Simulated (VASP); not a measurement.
# Nb2SnC: the relaxed cell at several levels, part 2 of 3

Wanted: equilibrium cells of Nb2SnC at many levels, with their cost. The start is a computed cell from the Materials Project.

VASP 6.6.1, plane waves and PAW; the level of theory is named at each step.

Still holding for the runs below: The k-mesh is coarse for a metal.

So far. Step 2 (Relaxation with LDA): It ends with a largest force of 0.004 eV/Å and a pressure of 0.00 GPa. The conventional cell has a = 3.218 and c = 13.645 Å.

**3. Relaxation with PBEsol**

This step: PBEsol; plane waves and PAW (Nb_sv, Sn_d, C) (VASP 6.6.1).

PBEsol restores the gradient expansion of exchange and is tuned for the cells of solids.

The input, INCAR:

```
SYSTEM = Nb2SnC
PREC = Accurate
ENCUT = 560
EDIFF = 1E-06
NELM = 100
ISMEAR = -1
SIGMA = 0.05
LREAL = .FALSE.
ALGO = Normal
GGA = PS
NBANDS = 54
LASPH = .TRUE.
LORBIT = 11
LWAVE = .FALSE.
LCHARG = .FALSE.
KPAR = 8
IBRION = 2
NSW = 60
ISIF = 3
EDIFFG = -0.01
```

The input, POSCAR:

```
Nb2SnC
1.0
    3.2832070688      0.0000000000      0.0000000000
   -1.6416035344      2.8433407275      0.0000000000
    0.0000000000      0.0000000000     13.7686115800
Nb Sn C
4 2 2
Direct
    0.3333333300      0.6666666700      0.0833157100
    0.3333333300      0.6666666700      0.4166842900
    0.6666666700      0.3333333300      0.5833157100
    0.6666666700      0.3333333300      0.9166842900
    0.3333333300      0.6666666700      0.7500000000
    0.6666666700      0.3333333300      0.2500000000
    0.0000000000      0.0000000000      0.0000000000
    0.0000000000      0.0000000000      0.5000000000
```

The input, KPOINTS:

```
Automatic mesh
0
Gamma
9 9 2
0 0 0
```

The projector-augmented-wave data sets are Nb_sv, Sn_d and C (PBE family, release 64).

Run with:

```sh
> mpirun -np 8 vasp_std
```

The log of the run:

```text
[banner, memory and clock lines left out]
running    8 mpi-ranks, on    1 nodes
 distrk:  each k-point on    1 cores,    8 groups
 distr:  one band on    1 cores,    1 groups

 POSCAR found type information on POSCAR NbSnC
 POSCAR found :  3 types and       8 ions
 [... a notice as in an earlier step ...]

 [... a notice as in an earlier step ...]

 LDA part: xc-table for (Slater+PW92), standard interpolation
 POSCAR, INCAR and KPOINTS ok, starting setup
 FFT: planning ... GRIDC
 FFT: planning ... GRID_SOFT
 FFT: planning ... GRID
 WAVECAR not read
 entering main loop
       N       E                     dE             d eps       ncg     rms          rms(c)
DAV:   1     0.142718874077E+04    0.14272E+04   -0.44883E+04  2696   0.233E+03
DAV:   2     0.163909073036E+03   -0.12633E+04   -0.12313E+04  2592   0.801E+02
DAV:   3    -0.594746828549E+02   -0.22338E+03   -0.21601E+03  3526   0.285E+02
DAV:   4    -0.832418638564E+02   -0.23767E+02   -0.23324E+02  3936   0.837E+01
DAV:   5    -0.850436424423E+02   -0.18018E+01   -0.17907E+01  4728   0.205E+01    0.206E+01
DAV:   6    -0.757094263134E+02    0.93342E+01   -0.57780E+01  3840   0.284E+01    0.607E+00
DAV:   7    -0.757918237231E+02   -0.82397E-01   -0.53126E+00  4088   0.972E+00    0.358E+00
DAV:   8    -0.757553817855E+02    0.36442E-01   -0.83933E-01  4136   0.348E+00    0.148E+00
DAV:   9    -0.757454727252E+02    0.99091E-02   -0.16528E-01  3944   0.177E+00    0.613E-01
DAV:  10    -0.757452063391E+02    0.26639E-03   -0.18329E-02  3864   0.759E-01    0.193E-01
DAV:  11    -0.757452865501E+02   -0.80211E-04   -0.28841E-03  4104   0.276E-01    0.423E-02
DAV:  12    -0.757452943529E+02   -0.78028E-05   -0.15967E-04  4056   0.738E-02    0.217E-02
DAV:  13    -0.757452994396E+02   -0.50867E-05   -0.30149E-05  3680   0.362E-02    0.116E-02
DAV:  14    -0.757452976910E+02    0.17486E-05   -0.25039E-06  2576   0.956E-03    0.387E-03
DAV:  15    -0.757452979091E+02   -0.21810E-06   -0.94480E-07  2016   0.791E-03
   1 F= -.75745298E+02 E0= -.75728486E+02  d E =-.757453E+02
 curvature:   0.00 expect dE= 0.000E+00 dE for cont linesearch  0.000E+00
 trial: gam= 0.00000 g(F)=  0.607E-01 g(S)=  0.530E+00 ort = 0.000E+00 (trialstep = 0.100E+01)
 search vector abs. value=  0.591E+00
 bond charge predicted
       N       E                     dE             d eps       ncg     rms          rms(c)
DAV:   1    -0.824151551750E+02   -0.66699E+01   -0.23629E+02  2958   0.133E+02    0.207E+01
DAV:   2    -0.767249200526E+02    0.56902E+01   -0.24001E+01  3486   0.430E+01    0.808E+00
DAV:   3    -0.753377699121E+02    0.13872E+01   -0.54913E+00  4216   0.164E+01    0.347E+00
DAV:   4    -0.753678227212E+02   -0.30053E-01   -0.92294E-01  4286   0.402E+00    0.130E+00
DAV:   5    -0.753877729016E+02   -0.19950E-01   -0.30210E-01  4360   0.311E+00    0.139E+00
DAV:   6    -0.754095327105E+02   -0.21760E-01   -0.64525E-02  4592   0.105E+00    0.513E-01
DAV:   7    -0.754110087020E+02   -0.14760E-02   -0.11939E-02  4496   0.487E-01    0.115E-01
DAV:   8    -0.754109878637E+02    0.20838E-04   -0.12818E-03  4026   0.171E-01    0.503E-02
DAV:   9    -0.754109882200E+02   -0.35632E-06   -0.70081E-05  4032   0.444E-02    0.354E-02
DAV:  10    -0.754109803705E+02    0.78496E-05   -0.37775E-05  3954   0.336E-02    0.135E-02
DAV:  11    -0.754109781540E+02    0.22164E-05   -0.65047E-06  2816   0.130E-02    0.504E-03
DAV:  12    -0.754109774007E+02    0.75337E-06   -0.59609E-07  1810   0.697E-03
   2 F= -.75410977E+02 E0= -.75400502E+02  d E =0.334321E+00
[...]
3 F= -.75847660E+02 E0= -.75832929E+02  d E =-.102362E+00
[...]
4 F= -.75847715E+02 E0= -.75833032E+02  d E =-.102417E+00
[...]
5 F= -.75847682E+02 E0= -.75833046E+02  d E =-.102385E+00
[...]
6 F= -.75852262E+02 E0= -.75837918E+02  d E =-.457968E-02
[...]
7 F= -.75853202E+02 E0= -.75838980E+02  d E =-.551910E-02
[...]
8 F= -.75852930E+02 E0= -.75838387E+02  d E =0.271937E-03
 trial-energy change:    0.000272  1 .order    0.000258   -0.000511    0.001026
 step:   0.3172(harm=  0.3290)  dis= 0.00040  next Energy=   -75.853283 (dE=-0.813E-04)
 bond charge predicted
       N       E                     dE             d eps       ncg     rms          rms(c)
DAV:   1    -0.758553320589E+02   -0.24027E-02   -0.84062E-02  3134   0.257E+00    0.342E-01
DAV:   2    -0.758536903533E+02    0.16417E-02   -0.88775E-03  3656   0.746E-01    0.138E-01
DAV:   3    -0.758532475112E+02    0.44284E-03   -0.12859E-03  4288   0.265E-01    0.457E-02
DAV:   4    -0.758532515629E+02   -0.40517E-05   -0.28077E-04  4412   0.633E-02    0.216E-02
DAV:   5    -0.758532676444E+02   -0.16082E-04   -0.51827E-05  4200   0.355E-02    0.194E-02
DAV:   6    -0.758532792024E+02   -0.11558E-04   -0.22415E-05  4068   0.183E-02    0.348E-03
DAV:   7    -0.758532803753E+02   -0.11730E-05   -0.20892E-06  2438   0.733E-03    0.949E-04
DAV:   8    -0.758532802543E+02    0.12107E-06   -0.35930E-07  1608   0.477E-03
   9 F= -.75853280E+02 E0= -.75838957E+02  d E =-.787354E-04
 curvature:  -0.16 expect dE=-0.259E-05 dE for cont linesearch -0.930E-09
 trial: gam= 0.03387 g(F)=  0.109E-04 g(S)=  0.482E-05 ort =-0.171E-05 (trialstep = 0.856E+00)
 search vector abs. value=  0.162E-04
 reached required accuracy - stopping structural energy minimisation
```

Elapsed: 4.6 min, on 8 MPI ranks of AMD EPYC 7R43, shared host; peak memory 3.3 GiB; 35 min of CPU time.

From OUTCAR (step 3):

```text
 Found     24 irreducible k-points:

   NELECT =      88.0000    total number of electrons

 E-fermi :  11.6141

 k-point     1 :       0.0000    0.0000    0.0000
  band No.  band energies     occupation
    ...
     40      10.7912      2.00000
     41      10.8075      2.00000
     42      10.8075      2.00000
     43      11.0168      1.99999
     44      11.2313      1.99905
     45      12.2178      0.00001
     46      12.2178      0.00001
     47      12.4709      0.00000
     48      12.4709      0.00000
     49      13.7148      0.00000
    ...

 k-point     2 :       0.1111   -0.0000    0.0000
  band No.  band energies     occupation
    ...
     41      10.9065      2.00000
     42      10.9475      2.00000
     43      10.9920      1.99999
     44      11.2293      1.99909
     45      11.5658      1.44863
     46      12.1108      0.00010
     47      12.1447      0.00005
     48      12.4288      0.00000
     49      13.7746      0.00000
     50      13.8400      0.00000
    ...

  Total       -0.0190609     -0.0190609     -0.0084765     -0.0000000     -0.0000000     -0.0000000
  in kB       -0.2454328     -0.2454328     -0.1091451     -0.0000000     -0.0000000     -0.0000000
  external PRESSURE =      -0.2000036 kB  Pullay stress =       0.0000000 kB

  energy-cutoff  :      560.00
  volume of cell :      124.43
      direct lattice vectors                 reciprocal lattice vectors
     3.232356920  0.000000000  0.000000000     0.309371776  0.178615878 -0.000000000
    -1.616178460  2.799303207 -0.000000000    -0.000000000  0.357231756 -0.000000000
     0.000000000  0.000000000 13.751569948    -0.000000000  0.000000000  0.072718970

 POSITION                                       TOTAL-FORCE (eV/Angst)
 -----------------------------------------------------------------------------------
     -0.00000      1.86620      1.13421         0.000000     -0.000000      0.007522
     -0.00000      1.86620      5.74157         0.000000     -0.000000     -0.007522
      1.61618      0.93310      8.01000        -0.000000      0.000000      0.007522
      1.61618      0.93310     12.61736        -0.000000      0.000000     -0.007522
     -0.00000      1.86620     10.31368         0.000000      0.000000      0.000000
      1.61618      0.93310      3.43789        -0.000000      0.000000      0.000000
      0.00000      0.00000      0.00000        -0.000000      0.000000      0.000000
      0.00000      0.00000      6.87578        -0.000000      0.000000      0.000000
 -----------------------------------------------------------------------------------
    total drift:                               -0.000024      0.000014     -0.000000

  FREE ENERGIE OF THE ION-ELECTRON SYSTEM (eV)
  ---------------------------------------------------
  free  energy   TOTEN  =       -75.8532802543 eV

  energy  without entropy=      -75.8246331304  energy(sigma->0) =      -75.83895669

 total charge
# of ion       s       p       d       tot
------------------------------------------
    1        2.163   6.038   2.511  10.712
    2        2.163   6.038   2.511  10.712
    3        2.163   6.038   2.511  10.712
    4        2.163   6.038   2.511  10.712
    5        1.166   1.271  10.021  12.457
    6        1.166   1.271  10.021  12.457
    7        0.878   1.532   0.000   2.410
    8        0.878   1.532   0.000   2.410
--------------------------------------------------
tot         12.739  29.756  30.084  72.580

[... 9 parts as in an earlier step ...]

[... 5 further parts left out ...]
```

CONTCAR:

```
Nb2SnC
   1.00000000000000
     3.2323569197198259    0.0000000000000000    0.0000000000000000
    -1.6161784598599129    2.7993032066087440   -0.0000000000000000
     0.0000000000000000    0.0000000000000000   13.7515699479509355
  Nb              Sn              C
     4     2     2
Direct
     0.3333333300000021    0.6666666699999979    0.0824786989074062
     0.3333333300000021    0.6666666699999979    0.4175213010925938
     0.6666666699999979    0.3333333300000021    0.5824786989074061
     0.6666666699999979    0.3333333300000021    0.9175213010925939
     0.3333333300000021    0.6666666699999979    0.7500000000000000
     0.6666666699999979    0.3333333300000021    0.2500000000000000
     0.0000000000000000    0.0000000000000000    0.0000000000000000
     0.0000000000000000    0.0000000000000000    0.5000000000000000
```

The PAW data sets were made with PBE, which is usual practice but a small mismatch for other functionals.

Step by step:

| step | energy less that of the first step (eV) | largest force (eV/Å) | pressure (GPa) | volume (Å³) |
| --- | --- | --- | --- | --- |
| 1 | 0.0000 | 0.5609 | -6.72 | 128.53 |
| 2 | 0.3343 | 1.3025 | 17.02 | 116.41 |
| 3 | -0.1024 | 0.0486 | -0.04 | 124.40 |
| 4 | -0.1024 | 0.0364 | 0.11 | 124.31 |
| 5 | -0.1024 | 0.0247 | 0.26 | 124.23 |
| 6 | -0.1070 | 0.0056 | 0.22 | 124.29 |
| 7 | -0.1079 | 0.0262 | 0.19 | 124.33 |
| 8 | -0.1076 | 0.0326 | -0.43 | 124.65 |
| 9 | -0.1080 | 0.0075 | -0.02 | 124.43 |

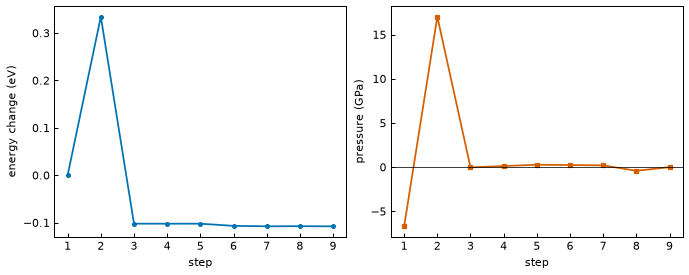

Energy and pressure along the relaxation.

| conventional cell, symmetrised | before | after | change |
| --- | --- | --- | --- |
| a (Å) | 3.283 | 3.232 | -1.5 % |
| b (Å) | 3.283 | 3.232 | -1.5 % |
| c (Å) | 13.769 | 13.752 | -0.1 % |
| volume (Å³/atom) | 16.07 | 15.55 | -3.2 % |

The atoms that moved most (Å, as changes of fractional coordinates times the final cell):

| atom | dx | dy | dz | length |
| --- | --- | --- | --- | --- |
| Nb4 | 0.000 | 0.000 | 0.012 | 0.012 |
| Nb3 | 0.000 | 0.000 | -0.012 | 0.012 |
| Nb1 | 0.000 | 0.000 | -0.012 | 0.012 |
| Nb2 | 0.000 | 0.000 | 0.012 | 0.012 |

The relaxed structure:

```xyz
8
Lattice="3.2324 0.0000 0.0000 -1.6162 2.7993 0.0000 0.0000 0.0000 13.7516" Properties=species:S:1:pos:R:3 pbc="T T T"
Nb    0.0000    1.8662    1.1342
Nb    0.0000    1.8662    5.7416
Nb    1.6162    0.9331    8.0100
Nb    1.6162    0.9331   12.6174
Sn    0.0000    1.8662   10.3137
Sn    1.6162    0.9331    3.4379
C     0.0000    0.0000    0.0000
C     0.0000    0.0000    6.8758
```

This step gave:

* free energy (TOTEN): -75.8533 eV
* energy at zero smearing: -75.8390 eV
* Fermi energy: 11.61 eV
* pressure: -0.02000 GPa
* SCF cycles over all ionic steps: 83

It ends at 15.55 Å³/atom, -3.2 % from the start, with -0.02 GPa left. The conventional cell has a = 3.232 and c = 13.752 Å.

**4. Relaxation with r2SCAN**

This step: r2SCAN; plane waves and PAW (Nb_sv, Sn_d, C) (VASP 6.6.1).

r2SCAN adds the kinetic-energy density, costs more than a GGA and is run with LASPH.

Edit INCAR of step 3 so:

```diff
@@ -9,5 +9,5 @@
 ALGO = Normal
-GGA = PS
+METAGGA = R2SCAN
+LASPH = .TRUE.
 NBANDS = 54
-LASPH = .TRUE.
 LORBIT = 11
```

POSCAR is that of step 3.

KPOINTS is that of step 3.

Run with:

```sh
> mpirun -np 8 vasp_std
```

The log of the run:

```text
[banner, memory and clock lines left out]
running    8 mpi-ranks, on    1 nodes
[...]
[... a notice as in an earlier step ...]

 [... a notice as in an earlier step ...]

 LDA part: xc-table for (None), standard interpolation
 POSCAR, INCAR and KPOINTS ok, starting setup
[...]
entering main loop
       N       E                     dE             d eps       ncg     rms          rms(c)
DAV:   1     0.134942993683E+04    0.13494E+04   -0.46070E+04  2714   0.240E+03
DAV:   2     0.486593907917E+02   -0.13008E+04   -0.12669E+04  2608   0.830E+02
DAV:   3    -0.182825315060E+03   -0.23148E+03   -0.22368E+03  3584   0.293E+02
DAV:   4    -0.208321512998E+03   -0.25496E+02   -0.25041E+02  3906   0.867E+01
[...]
DAV:  13    -0.172652267192E+03    0.56825E-05   -0.33452E-05  3512   0.287E-02    0.720E-03
DAV:  14    -0.172652265805E+03    0.13867E-05   -0.44424E-06  2728   0.113E-02    0.280E-03
DAV:  15    -0.172652264845E+03    0.95988E-06   -0.43072E-07  1992   0.522E-03
   1 F= -.17265226E+03 E0= -.17263607E+03  d E =-.172652E+03
[... from here on, the cycles between the ionic steps are left out ...]
   2 F= -.17260692E+03 E0= -.17259454E+03  d E =0.453496E-01
   3 F= -.17267073E+03 E0= -.17265574E+03  d E =-.184685E-01
   4 F= -.17267430E+03 E0= -.17266052E+03  d E =-.356205E-02
   5 F= -.17267476E+03 E0= -.17266158E+03  d E =-.402374E-02
   6 F= -.17267476E+03 E0= -.17266162E+03  d E =-.402576E-02
[...]
reached required accuracy - stopping structural energy minimisation
```

It took 12 min on 8 MPI ranks; peak memory 3.2 GiB; 1.6 h of CPU time.

Parts of OUTCAR (step 4):

```text
  Total        0.0019179      0.0019179      0.0722003      0.0000000     -0.0000000      0.0000000
  in kB        0.0241194      0.0241194      0.9079876      0.0000000     -0.0000000      0.0000000
  external PRESSURE =       0.3187422 kB  Pullay stress =       0.0000000 kB

 POSITION                                       TOTAL-FORCE (eV/Angst)
 -----------------------------------------------------------------------------------
     -0.00000      1.88656      1.13169        -0.000000     -0.000000      0.008296
     -0.00000      1.88656      5.75715        -0.000000     -0.000000     -0.008296
      1.63381      0.94328      8.02053         0.000000      0.000000      0.008296
      1.63381      0.94328     12.64599         0.000000      0.000000     -0.008296
     -0.00000      1.88656     10.33326         0.000000      0.000000      0.000000
      1.63381      0.94328      3.44442        -0.000000      0.000000      0.000000
      1.63381      2.82984      0.00000         0.000000      0.000000      0.000000
      1.63381      2.82984      6.88884         0.000000     -0.000000      0.000000
 -----------------------------------------------------------------------------------
    total drift:                               -0.000024      0.000014     -0.000000

  FREE ENERGIE OF THE ION-ELECTRON SYSTEM (eV)
  ---------------------------------------------------
  free  energy   TOTEN  =      -172.6747590656 eV

  energy  without entropy=     -172.6484790017  energy(sigma->0) =     -172.66161903

[... 2 parts as in an earlier step ...]

[... 2 further parts left out ...]
[key lines of the parts left out:]
E-fermi :  11.4735
```

Step by step:

| step | energy less that of the first step (eV) | largest force (eV/Å) | pressure (GPa) | volume (Å³) |
| --- | --- | --- | --- | --- |
| 1 | 0.0000 | 0.3823 | -2.52 | 128.53 |
| 2 | 0.0454 | 0.3906 | 6.10 | 123.89 |
| 3 | -0.0185 | 0.1347 | 0.35 | 126.88 |
| 4 | -0.0220 | 0.0414 | 0.13 | 127.22 |
| 5 | -0.0225 | 0.0048 | 0.04 | 127.39 |
| 6 | -0.0225 | 0.0083 | 0.03 | 127.40 |

| conventional cell, symmetrised | before | after | change |
| --- | --- | --- | --- |
| a (Å) | 3.283 | 3.268 | -0.5 % |
| b (Å) | 3.283 | 3.268 | -0.5 % |
| c (Å) | 13.769 | 13.778 | +0.1 % |
| volume (Å³/atom) | 16.07 | 15.93 | -0.9 % |

The atoms that moved most (Å, as changes of fractional coordinates times the final cell):

| atom | dx | dy | dz | length |
| --- | --- | --- | --- | --- |
| Nb4 | 0.000 | 0.000 | 0.016 | 0.016 |
| Nb3 | 0.000 | 0.000 | -0.016 | 0.016 |
| Nb1 | 0.000 | 0.000 | -0.016 | 0.016 |
| Nb2 | 0.000 | 0.000 | 0.016 | 0.016 |

The relaxed structure:

```xyz
8
Lattice="3.2676 0.0000 0.0000 -1.6338 2.8298 0.0000 0.0000 0.0000 13.7777" Properties=species:S:1:pos:R:3 pbc="T T T"
Nb    0.0000    1.8866    1.1317
Nb    0.0000    1.8866    5.7571
Nb    1.6338    0.9433    8.0205
Nb    1.6338    0.9433   12.6460
Sn    0.0000    1.8866   10.3333
Sn    1.6338    0.9433    3.4444
C     0.0000    0.0000    0.0000
C     0.0000    0.0000    6.8888
```

It ends at 15.93 Å³/atom, -0.9 % from the start, with 0.03 GPa left. The conventional cell has a = 3.268 and c = 13.778 Å.

[end of part 2 of 3]

[Lines on the potential files, build, host, timing and source positions are cut from VASP's logs without a mark.]

[Logs are printed without paths, hosts, clocks, repeated set-up lines and the standing remarks that a program may print on its own settings, such as how far it seeks lower states.]

[Hosts, paths, dates, database ids (printed as entryN), source tags and the programs' standing remarks are cut or masked in the printed files.]

[A measured line is paired with the nearest computed mode of its activity, which favours agreement.]

[In band tables of VASP the shares of atoms and orbitals are scaled to a sum of 1 inside the atoms' spheres.]
